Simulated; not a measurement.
# V_B in BP (F-43m), charge −3

Aim: the structure, spin and electronic states of V_B in BP (F-43m) with charge −3. The model is a cell of 54 host atoms with 1 B taken out.

Program: an electronic-structure code. Level of theory: plane-wave PAW DFT, r2SCAN; relaxation and single points of a defect supercell at fixed charge in a uniform background. Results are calculated unless marked as measured.

### Step 1. Starting point

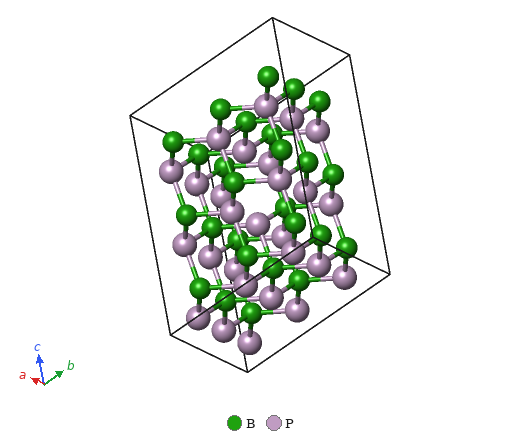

Start, viewed slightly off an axis; boron green, phosphorus pink.

The cell holds 53 atoms: 26 B and 27 P. Cell: a = 9.479 Å, b = 9.479 Å, c = 9.479 Å, α = 60.0°, β = 60.0°, γ = 60.0°. It derives from BP (space group F-43m). Nearest the centre at fractional (0.667, 0.333, 0.667): P22 at 1.93 Å, P40 at 1.93 Å, P28 at 1.93 Å, P24 at 1.93 Å, B41 at 3.16 Å, B37 at 3.16 Å, B35 at 3.16 Å, B43 at 3.16 Å. The cell carries charge −3.

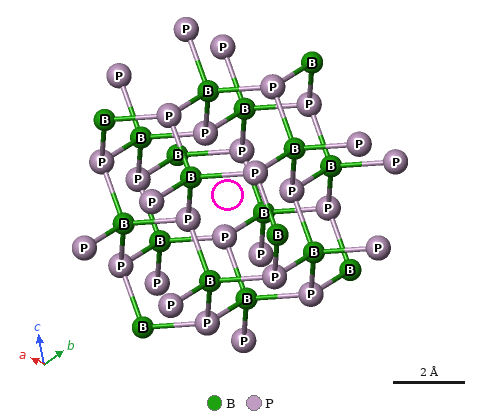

The atoms within 5 Å of the centre. A ring marks the centre wherever it is empty.

Structure file:

```xyz
53
Lattice="0.0000 6.7025 6.7025 6.7025 0.0000 6.7025 6.7025 6.7025 0.0000" Properties=species:S:1:pos:R:3 pbc="T T T"
B     0.0000    0.0000    0.0000
P     3.3512    3.3512    3.3512
B     2.2342    2.2342    0.0000
P     5.5854    5.5854    3.3512
B     4.4683    4.4683    0.0000
P     7.8196    7.8196    3.3512
B     2.2342    0.0000    2.2342
P     5.5854    3.3512    5.5854
B     4.4683    2.2342    2.2342
P     7.8196    5.5854    5.5854
B     6.7025    4.4683    2.2342
P    10.0537    7.8196    5.5854
B     4.4683    0.0000    4.4683
P     7.8196    3.3512    7.8196
B     6.7025    2.2342    4.4683
P    10.0537    5.5854    7.8196
B     8.9367    4.4683    4.4683
P    12.2879    7.8196    7.8196
B     0.0000    2.2342    2.2342
P     3.3512    5.5854    5.5854
B     2.2342    4.4683    2.2342
P     5.5854    7.8196    5.5854
B     4.4683    6.7025    2.2342
P     7.8196   10.0537    5.5854
B     2.2342    2.2342    4.4683
P     5.5854    5.5854    7.8196
B     4.4683    4.4683    4.4683
P     7.8196    7.8196    7.8196
B     6.7025    6.7025    4.4683
P    10.0537   10.0537    7.8196
B     4.4683    2.2342    6.7025
P     7.8196    5.5854   10.0537
B     6.7025    4.4683    6.7025
P    10.0537    7.8196   10.0537
B     8.9367    6.7025    6.7025
P    12.2879   10.0537   10.0537
B     0.0000    4.4683    4.4683
P     3.3512    7.8196    7.8196
B     2.2342    6.7025    4.4683
P     5.5854   10.0537    7.8196
B     4.4683    8.9367    4.4683
P     7.8196   12.2879    7.8196
B     2.2342    4.4683    6.7025
P     5.5854    7.8196   10.0537
B     4.4683    6.7025    6.7025
P     7.8196   10.0537   10.0537
P    10.0537   12.2879   10.0537
B     4.4683    4.4683    8.9367
P     7.8196    7.8196   12.2879
B     6.7025    6.7025    8.9367
P    10.0537   10.0537   12.2879
B     8.9367    8.9367    8.9367
P    12.2879   12.2879   12.2879
```

Screening for the image-charge correction: ε∞ = 9.31, ε0 = 9.42, computed on the host (DFPT, PBEsol, on the r2SCAN cell), and a cell off the functional's own equilibrium shifts the ionic part.

The relaxed host is scaled by −1.5 % along all axes; the dielectric constants are those of the unstrained host.

The cell's shortest repeat is 9.5 Å.

Spin is on, and the cell's moment is fixed at 2 μB.

### Step 2. Relaxing the atoms, r2SCAN

Each atom starts 0.05 Å or so off its site in a random direction: a symmetric start keeps its symmetry, and would miss off-centre moves and Jahn–Teller distortions. Forces are taken on a 2×2×2 shifted mesh. The cell holds 3 electrons more than the neutral one, with a uniform background that keeps it neutral on the whole. The moment is locked at 2 μB to get this spin state; other moments, where tried, are runs of their own.

The input, qm3_M2.relax/input.yaml:

```yaml
crystal:
  lattice:
    - [0.0, 2.23416263, 2.23416263]
    - [2.23416263, 0.0, 2.23416263]
    - [2.23416263, 2.23416263, 0.0]
  atoms:
    - { symbol: B, position: [0.0, 0.0, 0.0] }
    - { symbol: P, position: [0.75, 0.75, 0.75] }
  supercell: [3, 3, 3]
  defects: [{ vacancy: 46 }]
total_charge: -3
basis:
  ecutwfc: 500
  xc_grid: 2
hamiltonian:
  xc: r2scan
  pseudopotentials: { kind: paw, paw: { folder: soft_1 } }
kpoints:
  mp_grid: { grid: [2, 2, 2], shift: [0.5, 0.5, 0.5] }
magnetization:
  spin_polarized: true
  initial_magnetization: 2
  spin_locking: { lock_magnetization: hard }
scf:
  occupations: { method: fixed }
  max_iter: 80
output:
  forces: true
  charged_corrections: { epsilon: 9.31, static_epsilon: 9.42 }
relax:
  f_tol: 0.02
  max_steps: 80
  random_displacement: { amplitude: 0.05, seed: 8802 }
checkpoint:
  write: "../qm3_M2.relax.run"
  compress: false
  write_wavefunctions: true
  write_every: 100000
```

The run is started by

```bash
> dft run input.yaml --threads 8 --pin off --max-ram 15073MiB --backend cpu --events-out ev --progress --plain --runs-dir out
```

Numbers of over 12 decimals in the logs are rounded to 6 here.

The program printed:

```text
[... repeated set-up lines and file paths are left out, and long positions are rounded to six places ...]
Warning: This run holds its total moment fixed (magnetization.spin_locking.lock_magnetization: hard) and mixes its density by anderson or broyden (scf.mixing.algorithm, typed or taken by auto). [...]
Engine: dft, x86_64-unknown-linux-gnu
Pseudopotentials: kind: paw
Pseudopotential: B, paw, valence charge 3, recommended cutoff 500 eV (meta_gga), soft_1/B.paw
Pseudopotential: P, paw, valence charge 5, recommended cutoff 500 eV (meta_gga), soft_1/P.paw
Functional definition: r2SCAN
  parameter k0 = 0.174
  parameter k1 = 0.065
  parameter a1 = 4.9479
  exchange = r2scan_x(k0 = k0, k1 = k1, a1 = a1)
  correlation = r2scan_c
Crystal: 53 atoms, lattice volume = 602.196 Å³
Basis set: ecut = 500 eV, 15353 PW (Γ), exchange–correlation on 144×144×144 points (8 copies of the dense FFT grid, shifted against one another)
Bands: 162, of which v1, the nominal top of the filled ones, is band 108 counted from 1 (107 counted from 0)
Symmetry: 1 space group operations
k-points: 4 of 8 (time reversal used)
Non-local potential: B, projectors of the file, l = 0: 2, l = 1: 2, l = 2: 1
Non-local potential: P, projectors of the file, l = 0: 2, l = 1: 2, l = 2: 1
PAW form: soft (Blöchl's): semilocal exchange-correlation on the pseudo side does not see the compensation charge
PAW frozen core: B, regenerated for the run's functional (the file was generated under x = pbe(κ = 0.804, μ = 0.219515), c = pbe(β = 0.066725))
PAW frozen core: P, regenerated for the run's functional (the file was generated under x = pbe(κ = 0.804, μ = 0.219515), c = pbe(β = 0.066725))
PAW one-centre angular grid: B, 302 points (default); XC on 223 of its mesh's 2233 points in the sphere
PAW one-centre angular grid: P, 302 points (default); XC on 160 Gauss nodes
Initial density: superposition of atomic densities (chi_scale 0.1, normalization cell)
Starting moments: Σ|m| = 2 μB on 53 of 53 sites
Initial wavefunctions: pseudopotential atomic-orbital guess
Functional: x = r2scan, c = r2scan; τ floored in thin density (d = 2e-4 eV/Å³)
SCF iter   1: F=—  HF=-24565.900512 eV  |F-HF|=—  |Δ(HF+E_count)|=         —  Δρ=4.46e-2 (↑4.40e-2 ↓4.46e-2)  dr2=5.11e1  dr2_τ=1.61e0  dr2_m=3.78e-2  M=2.000 μB ∫|m|=2.000 μB  β_m=1.20  ethr=3.10e-3  ⟨swp⟩=6.4  Hψ=4658  notcnv=0  defer=388
preconditioner: auto → Resta (q_TF=auto, 2.300 Å⁻¹)  ε∞=4.5  [insulator: Δε(μ)=0.046 eV  Ē_g=11.927 eV  n_scr=136 (ndim 8)  ℏωp=22.2 eV  f_vac=0.000  ε∞_Penn≈4.5]
spin=Collinear: Resta preconditioning applied to the charge; magnetization (m = ρ↑ − ρ↓) channel mixes plain (no charge-response kernel on spin).
SCF iter   2: F=—  HF=-24559.515637 eV  |F-HF|=—  |Δ(HF+E_count)|=    6.38e0  Δρ=3.05e-2 (↑3.04e-2 ↓3.05e-2)  dr2=2.29e1  dr2_τ=4.98e-2  dr2_m=9.32e-4  M=2.000 μB ∫|m|=2.007 μB  β_m=1.20  ethr=3.10e-3  ⟨swp⟩=2.0  Hψ=2150  notcnv=0  defer=397  κ⁻¹=1.0e0(r=1)
SCF iter   3: F=—  HF=-24555.797351 eV  |F-HF|=—  |Δ(HF+E_count)|=    3.72e0  Δρ=1.06e-2 (↑1.05e-2 ↓1.06e-2)  dr2=2.43e0  dr2_τ=1.06e-2  dr2_m=1.23e-3  M=2.000 μB ∫|m|=2.038 μB  β_m=1.20  ethr=3.10e-3  ⟨swp⟩=2.4  Hψ=1844  notcnv=0  defer=406  κ⁻¹=6.6e-2(r=2)
SCF iter   4: F=—  HF=-24555.702216 eV  |F-HF|=—  |Δ(HF+E_count)|=   9.51e-2  Δρ=5.32e-3 (↑5.27e-3 ↓5.32e-3)  dr2=6.84e-1  dr2_τ=2.29e-3  dr2_m=4.15e-4  M=2.000 μB ∫|m|=2.027 μB  β_m=1.20  ethr=1.13e-3  ⟨swp⟩=3.0  Hψ=1806  notcnv=0  defer=409  κ⁻¹=6.1e-3(r=3)
SCF iter   5: F=—  HF=-24555.669837 eV  |F-HF|=—  |Δ(HF+E_count)|=   3.24e-2  Δρ=1.07e-3 (↑1.04e-3 ↓1.07e-3)  dr2=2.39e-2  dr2_τ=3.95e-4  dr2_m=5.34e-4  M=2.000 μB ∫|m|=2.017 μB  β_m=1.20  ethr=3.17e-4  ⟨swp⟩=3.2  Hψ=1864  notcnv=0  defer=411  κ⁻¹=2.3e-4(r=4)
SCF iter   6: F=—  HF=-24555.674495 eV  |F-HF|=—  |Δ(HF+E_count)|=   4.66e-3  Δρ=7.04e-4 (↑7.04e-4 ↓6.99e-4)  dr2=7.69e-3  dr2_τ=1.63e-4  dr2_m=2.41e-4  M=2.000 μB ∫|m|=2.022 μB  β_m=1.20  ethr=1.11e-5  ⟨swp⟩=3.5  Hψ=1635  notcnv=0  defer=416  κ⁻¹=1.4e-4(r=5)
SCF iter   7: F=—  HF=-24555.677480 eV  |F-HF|=—  |Δ(HF+E_count)|=   2.98e-3  Δρ=7.34e-4 (↑4.73e-4 ↓7.34e-4)  dr2=9.34e-3  dr2_τ=1.03e-4  dr2_m=4.13e-4  M=2.000 μB ∫|m|=2.021 μB  β_m=1.20  ethr=3.56e-6  ⟨swp⟩=2.1  Hψ=1722  notcnv=0  defer=416  κ⁻¹=2.7e-5(r=6)
SCF iter   8: F=—  HF=-24555.677743 eV  |F-HF|=—  |Δ(HF+E_count)|=   2.63e-4  Δρ=6.29e-4 (↑4.69e-4 ↓6.29e-4)  dr2=6.86e-3  dr2_τ=9.17e-5  dr2_m=1.97e-4  M=2.000 μB ∫|m|=2.021 μB  β_m=1.20  ethr=3.56e-6  ⟨swp⟩=2.0  Hψ=1020  notcnv=0  defer=416  κ⁻¹=4.4e-6(r=7)
SCF iter   9: F=—  HF=-24555.678204 eV  |F-HF|=—  |Δ(HF+E_count)|=   4.60e-4  Δρ=5.27e-4 (↑2.49e-4 ↓5.27e-4)  dr2=4.39e-3  dr2_τ=4.33e-5  dr2_m=4.15e-4  M=2.000 μB ∫|m|=2.023 μB  β_m=1.20  ethr=3.18e-6  ⟨swp⟩=3.5  Hψ=1974  notcnv=0  defer=416  κ⁻¹=1.1e-6(r=8)
SCF iter  10: F=—  HF=-24555.679059 eV  |F-HF|=—  |Δ(HF+E_count)|=   8.56e-4  Δρ=2.06e-4 (↑1.21e-4 ↓2.06e-4)  dr2=6.97e-4  dr2_τ=6.16e-6  dr2_m=6.77e-5  M=2.000 μB ∫|m|=2.022 μB  β_m=1.20  ethr=2.03e-6  ⟨swp⟩=2.5  Hψ=1775  notcnv=0  defer=416  κ⁻¹=9.8e-7(r=8)
SCF iter  11: F=—  HF=-24555.679250 eV  |F-HF|=—  |Δ(HF+E_count)|=   1.91e-4  Δρ=1.21e-4 (↑8.07e-5 ↓1.21e-4)  dr2=2.65e-4  dr2_τ=1.91e-6  dr2_m=1.43e-5  M=2.000 μB ∫|m|=2.022 μB  β_m=1.20  ethr=3.23e-7  ⟨swp⟩=2.9  Hψ=1840  notcnv=0  defer=416  κ⁻¹=1.0e-5(r=8)
SCF iter  12: F=—  HF=-24555.679278 eV  |F-HF|=—  |Δ(HF+E_count)|=   2.75e-5  Δρ=7.27e-5 (↑5.62e-5 ↓7.27e-5)  dr2=8.76e-5  dr2_τ=8.72e-7  dr2_m=4.64e-6  M=2.000 μB ∫|m|=2.022 μB  β_m=1.20  ethr=1.22e-7  ⟨swp⟩=2.5  Hψ=1638  notcnv=0  defer=416  κ⁻¹=1.6e-5(r=8)
SCF iter  13: F=—  HF=-24555.679304 eV  |F-HF|=—  |Δ(HF+E_count)|=   2.57e-5  Δρ=2.30e-5 (↑1.60e-5 ↓2.30e-5)  dr2=9.46e-6  dr2_τ=9.83e-8  dr2_m=9.87e-7  M=2.000 μB ∫|m|=2.022 μB  β_m=1.20  ethr=4.63e-9  ⟨swp⟩=3.9  Hψ=4633  notcnv=0  κ⁻¹=1.2e-4(r=8)
SCF iter  14: F=—  HF=-24555.679306 eV  |F-HF|=—  |Δ(HF+E_count)|=   2.83e-6  Δρ=1.01e-5 (↑6.68e-6 ↓1.01e-5)  dr2=1.82e-6  dr2_τ=2.71e-8  dr2_m=1.20e-7  M=2.000 μB ∫|m|=2.022 μB  β_m=1.20  ethr=4.38e-9  ⟨swp⟩=5.0  Hψ=3468  notcnv=0  κ⁻¹=3.9e-5(r=8)
SCF iter  15: F=-24555.679306 eV  HF=-24555.679306 eV  |F-HF|=2.14e-7  |Δ(HF+E_count)|=   2.20e-8  Δρ=4.34e-6 (↑3.19e-6 ↓4.34e-6)  dr2=3.15e-7  dr2_τ=1.03e-8  dr2_m=1.72e-8  M=2.000 μB ∫|m|=2.022 μB  ethr=8.41e-10  ⟨swp⟩=4.5  Hψ=3056  notcnv=0
SCF 1 converged in 15 iterations: F = -24555.679306 eV  dr2 = 3.15e-7
  greatest PAW one-centre occupation: 0.792 electrons in one spin orbital (limit 2), on the P atom at site 39 (counted from 0), in its partial waves of l = 0
[...]
SCF iter   6: F=—  HF=-24557.311405 eV  |F-HF|=—  |Δ(HF+E_count)|=   8.15e-8  Δρ=8.48e-6 (↑5.62e-6 ↓8.48e-6)  dr2=1.03e-6  dr2_τ=1.01e-8  dr2_m=1.59e-7  M=2.000 μB ∫|m|=2.019 μB  β_m=1.20  ethr=4.20e-9  ⟨swp⟩=2.8  Hψ=1726  notcnv=0  defer=410  κ⁻¹=6.3e-4(r=5)
SCF iter   7: F=—  HF=-24557.311406 eV  |F-HF|=—  |Δ(HF+E_count)|=   5.35e-7  Δρ=5.03e-6 (↑3.22e-6 ↓5.03e-6)  dr2=4.58e-7  dr2_τ=3.12e-9  dr2_m=3.87e-8  M=2.000 μB ∫|m|=2.019 μB  β_m=1.20  ethr=4.75e-10  ⟨swp⟩=3.0  Hψ=1811  notcnv=0  defer=410  κ⁻¹=5.5e-4(r=6)
SCF iter   8: F=—  HF=-24557.311406 eV  |F-HF|=—  |Δ(HF+E_count)|=   8.51e-8  Δρ=2.22e-6 (↑2.02e-6 ↓2.22e-6)  dr2=8.59e-8  dr2_τ=3.42e-10  dr2_m=2.83e-9  M=2.000 μB ∫|m|=2.019 μB  β_m=1.20  ethr=4.63e-11  ⟨swp⟩=3.2  Hψ=4348  notcnv=0  κ⁻¹=1.9e-4(r=7)
SCF iter   9: F=—  HF=-24557.311406 eV  |F-HF|=—  |Δ(HF+E_count)|=   4.09e-8  Δρ=1.02e-6 (↑1.02e-6 ↓1.02e-6)  dr2=1.86e-8  dr2_τ=1.09e-10  dr2_m=1.45e-9  M=2.000 μB ∫|m|=2.019 μB  β_m=1.20  ethr=3.98e-11  ⟨swp⟩=4.9  Hψ=3482  notcnv=0  κ⁻¹=5.8e-5(r=8)
SCF iter  10: F=—  HF=-24557.311406 eV  |F-HF|=—  |Δ(HF+E_count)|=   9.76e-9  Δρ=4.94e-7 (↑4.20e-7 ↓4.94e-7)  dr2=4.04e-9  dr2_τ=2.16e-11  dr2_m=2.75e-10  M=2.000 μB ∫|m|=2.019 μB  β_m=1.20  ethr=8.62e-12  ⟨swp⟩=4.0  Hψ=2937  notcnv=0  κ⁻¹=2.4e-5(r=8)
SCF iter  11: F=-24557.311406 eV  HF=-24557.311406 eV  |F-HF|=1.82e-11  |Δ(HF+E_count)|=   1.83e-9  Δρ=2.41e-7 (↑2.41e-7 ↓2.33e-7)  dr2=1.02e-9  dr2_τ=4.64e-12  dr2_m=4.37e-11  M=2.000 μB ∫|m|=2.019 μB  ethr=1.87e-12  ⟨swp⟩=3.4  Hψ=2551  notcnv=0
SCF 6 converged in 11 iterations: F = -24557.311406 eV  dr2 = 1.02e-9
relax step   6: F+E_penalty+E_count = -24557.31140575 eV  Δ(F+E_penalty+E_count) = -4.111e-4 eV  max|allowed force component| = 1.996e-2 eV/Å  Δτ_max = 0.0041 Å  (11 SCF iters, accepted)
NSCF: frozen V_eff on 4 k-points
the band table was solved once a step of the walk had ended and its energy, with any forces and stress, was formed, with the checks that follow a solve (7828 applications of the Hamiltonian). They found nothing against the state; [...]
iter 1 solved again at ethr=1.00e-12 eV; its pass at ethr=3.10e-3 eV (dr2=1.02e-9 eV) is discarded
SCF iter   1: F=—  HF=-24557.311406 eV  |F-HF|=—  |Δ(HF+E_count)|=         —  Δρ=2.40e-7 (↑2.40e-7 ↓2.34e-7)  dr2=1.01e-9  dr2_τ=4.66e-12  dr2_m=4.46e-11  M=2.000 μB ∫|m|=2.019 μB  β_m=1.20  ethr=1.00e-12  ⟨swp⟩=2.8  Hψ=4492  notcnv=0
SCF iter   2: F=-24557.311406 eV  HF=-24557.311406 eV  |F-HF|=6.55e-11  |Δ(HF+E_count)|=  1.96e-10  Δρ=1.79e-7 (↑1.79e-7 ↓1.68e-7)  dr2=6.42e-10  dr2_τ=2.25e-12  dr2_m=7.04e-12  M=2.000 μB ∫|m|=2.019 μB  ethr=1.00e-12  ⟨swp⟩=2.0  Hψ=2192  notcnv=0
SCF 7 converged in 2 iterations: F = -24557.311406 eV  dr2 = 6.42e-10
NSCF: frozen V_eff on 4 k-points
the band table was solved once a step of the walk had ended and its energy, with any forces and stress, was formed, with the checks that follow a solve (4786 applications of the Hamiltonian). They found nothing against the state; [...]
SCF converged after 2 iterations
Stability not checked: this state was not tested for a lower state beside it, because the mixer in use, unlike msr1, does not test its closes by its own steps (another_mixer; see scf.mixing.algorithm and scf.lower_state_search)
Magnetization: 2.0000 μB (109.0000 up, 107.0000 down)
Absolute magnetization: 2.0202 μB (∫|ρ↑−ρ↓|, with the PAW one-centre terms)
Spin contamination: 0.0047 ħ² per cell (⟨S²⟩ above its minimum at these occupations)
Per-site moments (μB) at R_I (Å): [(0.00592709, 0.798173), (0.017881, 0.797404), (0.00716097, 0.798764), [... 50 left out ...]
Free energy (F): -24557.311406 eV
Harris-Foulkes:  -24557.311406 eV  (|F-HF|=6.55e-11)
Internal energy: -24557.311406 eV  (E = F + TS)
E sigma→0 (E₀):  -24557.311406 eV
Fermi energy:    11.054062 (↑ 11.389192, ↓ 10.718931) eV
--- Per-component energies (eV) ---
  E_band       = 599.200903
  E_kinetic    = 3313.789806
  E_local      = -1562.924096  (includes V_loc(G=0)·N_el)
  E_nonlocal   = 1057.248513
  E_hartree    = 452.711650
  E_xc         = -2757.726187
  E_vxc        = -2971.311045  (∫ρ·V_xc dr)
  E_paw        = -17357.538171  (= ΣΔE_a)
  E_vpaw       = -278.314248  (= ΣTr[D̂ρ^β])
  E_aug_tail   = 0.000007  (compensation charges beyond the density's cutoff)
  E_vtau       = 135.288674  (kinetic-family band-sum trace: ∫τ·v_τ [+ j·A + Jᵃ·Aᵃ] dr)
  E_ewald      = -7699.940689
  E_core_change = -2.932238  (= ΣΔE_core)
  E_smearing   = -0.000000  (= −TS)
  E_closure    = 0.000000  (closes the sum)
  E_deformation_potential = -50.323501  (in the stress; not in F)
  Σ components = -24557.311406   (vs F -24557.311406, Δ=0.00e0)
--- Forces (eV/Å), atoms counted from 1 ---
  atom   1  B      0.00123114     0.00062901     0.00012517
  atom   2  P     -0.00451278    -0.00229598    -0.00353982
  [... 2 atoms left out ...]
  atom   5  B     -0.00321872     0.00998020    -0.00577643
  [... 5 atoms left out ...]
  atom  11  B      0.00544547    -0.00015988    -0.00676055
  [... 10 atoms left out ...]
  atom  22  P     -0.00497997     0.01037283    -0.01705210
  [... 1 atom left out ...]
  atom  24  P     -0.00792038     0.00956438    -0.00813071
  atom  25  B      0.00458805     0.00174608    -0.00199216
  [... 2 atoms left out ...]
  atom  28  P     -0.00709729    -0.00121677     0.00722175
  [... 6 atoms left out ...]
  atom  35  B      0.01012258    -0.00537866    -0.00146532
  [... 4 atoms left out ...]
  atom  40  P     -0.00490794    -0.00452626     0.00254330
  [... 2 atoms left out ...]
  atom  43  B      0.00177593    -0.00802850     0.00580665
  [... 8 atoms left out ...]
  atom  52  B      0.00196710     0.00110710     0.01322866
  [... 1 atom left out ...]
  max |Σ_I F_I| component: 2.15e-3 eV/Å
--- Charged-cell corrections in eV (Makov–Payne, q = -3.000 e, ε = 9.420) ---
  F (periodic)     = -24557.311406  (uncorrected; the corrections below are reported, never added to it)
  E_corr1          = +2.352738  (monopole, q²α_M/2εL)
  F Makov-Payne    = -24554.958667  (F + E_corr1; no measured alignment; for a localised charge, not one spread in a band: unchecked)
  no potential alignment in this run, which stands beside a crystal: run the host's input off dft write-host-input, and read the two finished runs by dft place-levels (neither reads a slab, a wire or a sheet, whose cell leaves a vacuum)
--- Band table (eV; the first three rows and the last of 8) ---
  k-point 0 ↑: bands = ["-6.9259", "-5.8579", "-5.2043", "-5.2021", [... 154 left out ...] "16.0470", "16.2572", "16.2662", "16.3373"]
  k-point 1 ↑: bands = ["-6.5842", "-6.1971", "-5.8647", "-5.5250", [... 154 left out ...] "16.1469", "16.2585", "16.3351", "16.4249"]
  [... further k-points left out ...]
--- Relaxed structure (6 steps of the walk, 5 accepted, 0 SCFs on fresh bases) ---
  F+E_penalty+E_count = -24557.31140575 eV   max|allowed force component| = 1.996e-2 eV/Å
  atoms:
    - { symbol: B, position: [0.000237, 0.000387, -0.000233] }
    - { symbol: P, position: [0.250093, 0.249619, 0.249706] }
    [... 2 atoms left out ...]
    - { symbol: B, position: [-0.002170, 0.004853, 0.665598] }
    [... 5 atoms left out ...]
    - { symbol: B, position: [0.001144, 0.332298, 0.665081] }
    [... 10 atoms left out ...]
    - { symbol: P, position: [0.587444, 0.252894, 0.588372] }
    [... 1 atom left out ...]
    - { symbol: P, position: [0.587533, 0.253163, 0.906281] }
    - { symbol: B, position: [0.336931, 0.330982, -4.030152998646397e-5] }
    [... 2 atoms left out ...]
    - { symbol: P, position: [0.591780, 0.570429, 0.587064] }
    [... 6 atoms left out ...]
    - { symbol: B, position: [0.338951, 0.663267, 0.665911] }
    [... 4 atoms left out ...]
    - { symbol: P, position: [0.905225, 0.257622, 0.586492] }
    [... 2 atoms left out ...]
    - { symbol: B, position: [0.665702, 0.330846, 0.000540] }
    [... 8 atoms left out ...]
    - { symbol: B, position: [0.666608, 0.666382, 0.665386] }
    [... 1 atom left out ...]
```

Elapsed: 3.7 min, on 8 threads of Intel Xeon Platinum 8375C at 2.90GHz (Ice Lake), shared host; peak memory 5.3 GiB; 25 min of CPU time.

(Continued in part 2 of 2.)

[Logs are printed without paths, hosts, clocks, repeated set-up lines and the standing remarks that a program may print on its own settings, such as how far it seeks lower states.]

[Hosts, paths, dates, database ids (printed as entryN), source tags and the programs' standing remarks are cut or masked in the printed files.]

[A defect's name tells the site on which it was built; relaxed atoms can leave that site.]

[For some hosts the program warned that the k-mesh of the response run may be too coarse for force constants and the static dielectric constant; such warnings are not shown here.]
